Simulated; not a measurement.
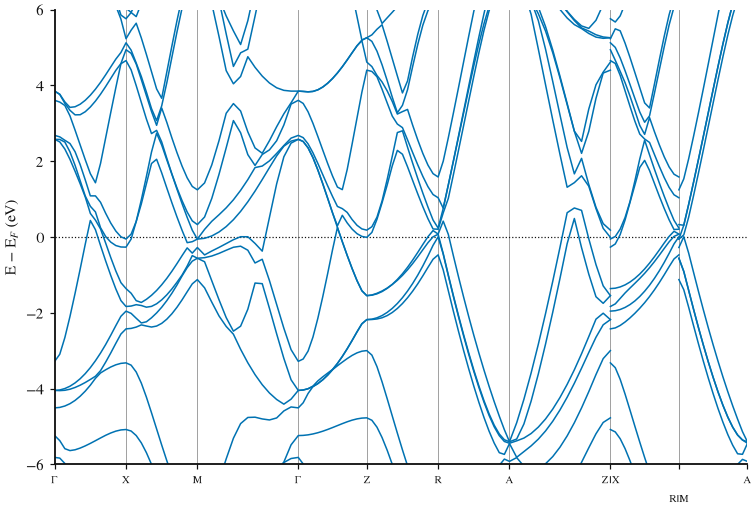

Band structure. Energies are counted from the Fermi level.

### What lattice type does the k path imply?

A primitive tetragonal lattice: the path Γ–X–M–Γ–Z–R–A–Z|X–R|M–A runs through the special points of its Brillouin zone.

System: GaGe$_{3}$, space group P4/mmm, 4 atoms in the cell.

```xyz
4
Lattice="4.1073 0.0000 0.0000 0.0000 4.1073 0.0000 0.0000 0.0000 4.2785" Properties=species:S:1:pos:R:3 pbc="T T T"
Ge    2.0537    2.0537    0.0000
Ge    2.0537    0.0000    2.1392
Ge    0.0000    2.0537    2.1392
Ga    0.0000    0.0000    0.0000
```

Level of theory: PBEsol, built-in PAW, no spin polarisation, no spin-orbit coupling, 6×6×5 k mesh, 420 eV cutoff, Fermi-Dirac smearing of 0.05 eV.

### Metal, semiconductor or insulator?

A metal: bands cross the Fermi level along this path.

The PAW data sets were made with another functional. The k mesh is thin for a metal, so its Fermi level is uncertain. The cell is under a strain of −4 % (biaxial). The cell comes from a database of computed structures, and whether it is the stable form of this composition wasn't checked. Bands are joined in order of energy, so crossings between the computed points show as kinks or gaps.

The PBEsol band structure behind this (4 atoms in its input) took 2.7 s (wall time) on 2 threads of AMD EPYC 9R45 (Zen 5), with a peak memory of 0.5 GiB. Launch command: `dft run input.yaml --threads 2 --pin off --max-ram 5632MiB --backend cpu --events-out ev --progress --plain --runs-dir out`. The host was shared, so the time is rough. The program was a development build.
